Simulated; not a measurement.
# H2S (triplet): inputs that go wrong at distance H1–H2 along a hydrogen transfer = 0.916 Å

1 input is run for H2S (triplet) as typed; the log has to tell whether the result can be used and what must change.

Program: an electronic-structure code, Gaussian basis. Level of theory: the settings change from run to run. These are calculated values, not measurements.

14 further runs of the same task are left out: 1 for a mislabelled method, 1 that didn't finish, 12 set aside as unsound or not needed.

## Step 1: What is computed

The geometry derives from fragments relaxed apart (PBE0/def2-TZVP) and kept rigid, so it is no stationary point. A hydrogen atom is moved between rigid fragments.

3 atoms, charge 0, spin multiplicity 3.

Atoms are counted from 1 here; the program's logs count them from 0.

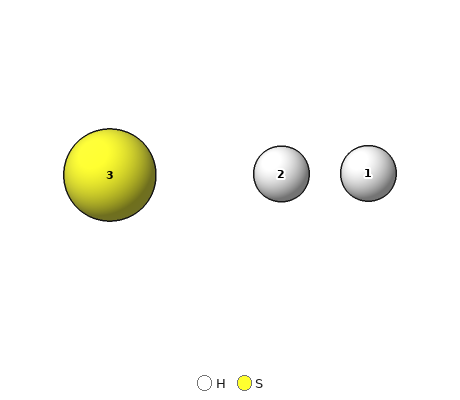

The structure; hydrogen white, sulfur yellow; atoms are numbered from 1 in the order of the file.

## Step 2: Try 1

Input file in.yaml:

```yaml
crystal:
  periodic: [false, false, false]
  atoms:
    - {symbol: H, position_ang: [0.000000, 0.000000, -1.213000]}
    - {symbol: H, position_ang: [0.000000, 0.000000, -0.297000]}
    - {symbol: S, position_ang: [0.000000, 0.000000, 1.510000]}
basis:
  gaussian: {orbitals: def2-SVPD}
magnetization: {spin_polarized: false, initial_magnetization: 2}
correlation: {method: fic_mrcisd_q, electrons: valence, active_space: {window: {electrons: 2, orbitals: 200}}}
```

Command:

```sh
$ dft run in.yaml --threads 1 --pin off --events-out ev --progress --plain --max-ram 2393MiB
```

Standard output:

```text
Functional definition: HF
  name "HF"
  cite "Fock, Z. Phys. 61, 126 (1930) doi:10.1007/BF01340294"
  parent pbe
  exchange = exact_x
  correlation = 0
405 factors; integrals over basis functions are off by at most 9.5e-4 eV
mean field evaluation 1: about -10842.0802 eV, gradient 6.2e0 eV
mean field evaluation 2: about -10842.0831 eV, gradient 6.2e0 eV
mean field evaluation 4: about -10842.5751 eV, gradient 9.8e-1 eV
mean field evaluation 8: about -10842.6024 eV, gradient 1.1e-1 eV
mean field evaluation 16: about -10842.5254 eV, gradient 3.5e0 eV
mean field evaluation 32: about -10842.2451 eV, gradient 3.9e-1 eV
mean field evaluation 64: about -10842.6003 eV, gradient 3.0e-1 eV
mean field -10842.60265095 eV, -398.4582980424 hartree, gradient 3.9e-6 eV, S^2 2.000000; 9 other end points of the search recorded, 0 dependent functions left out
reference -10842.60265095 eV, -398.4582980424 hartree; 10, 8 occupied and 33, 35 virtual orbitals, 405 factors
Error: 2 electrons in 200 orbitals form no window around the highest filled level of the reference
```

Run time: 0.39 s. Hardware: 1 thread of Arm Neoverse V2, shared host.

**Diagnosis.** The run stopped with an error. The active window can't be built from these electrons and orbitals. Fix: choose counts that fit the spin, the electrons and the basis.

## Step 3: How the runs ended

```tsv
try	level	ended	cause	time
1	MRCISD+Q(2,200)/def2-SVPD	stopped by an error	the active window can't be built from these electrons and orbitals	0.39 s
```

1 stopped by an error.
